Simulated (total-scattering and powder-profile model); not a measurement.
# How small crystallites broaden the lines of Cr₂B

Cr₂B, tetragonal, space group I4/mcm (No. 140), a = 5.185 Å and c = 4.316 Å. The lines were simulated for X-rays of 0.8266 Å with everything equal but the crystallites: large ones, ones of 12 nm and 5 nm, and ones with a microstrain of 0.1 %. The left panel shows the shape that the simulation gives one line, without its neighbours; the right one shows the widths of all lines.

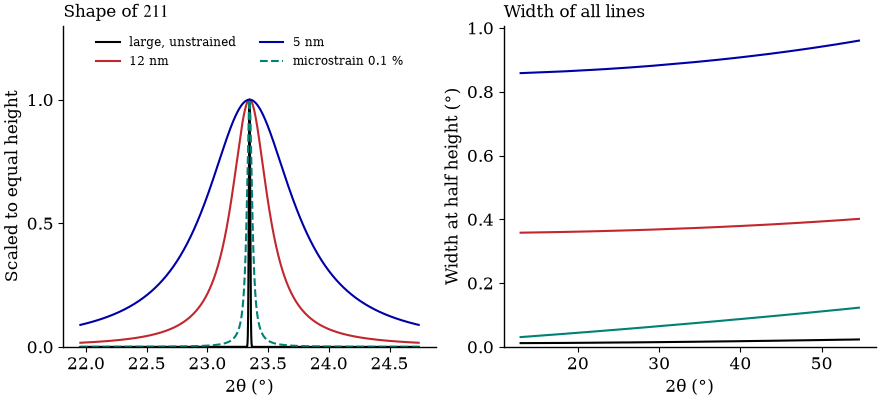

(211) at 23.3° is 0.013° wide for large, unstrained crystallites, which is the instrument's share, and 0.871° for crystallites of 5 nm. Scherrer's formula D = 0.9λ/(β cos θ), with the difference of 0.858° as β, gives 5.1 nm, close to the 5 nm put in. Microstrain, a spread of the lattice constants, broadens lines by 4ε tan θ and so acts most at high angles (0.031° to 0.123° wide over this range at 0.1 %), while the size broadens them by 1/cos θ, nearly evenly at low angles. That difference tells the two apart.
